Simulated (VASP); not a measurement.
# Zone-centre vibrations of CaS

Oldhamite (CaS) in the cubic space group Fm3̄m, a = 5.572 Å. Zone-centre modes computed with LDA in VASP, at the computed lattice constants. Each line is drawn with a width of 12 cm⁻¹, chosen for the plot; the lines are those of transverse modes, and the longitudinal ones of polar modes lie higher.

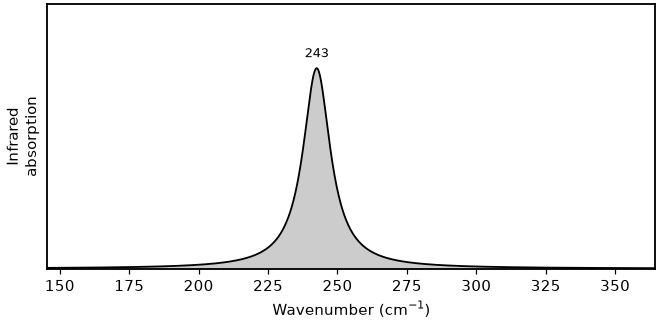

With two atoms in the primitive cell there are 3 optical modes. The two transverse ones lie at 242.5 cm⁻¹; the longitudinal one is lifted by its electric field.

Run time: 8 min on 4 MPI ranks of Intel Xeon Platinum 8259CL at 2.50GHz (Skylake/Cascade Lake), shared host (VASP, DFPT phonons and dielectric response, LDA, CaS, 2 atoms, k-mesh 14×14×14, cutoff 500 eV).
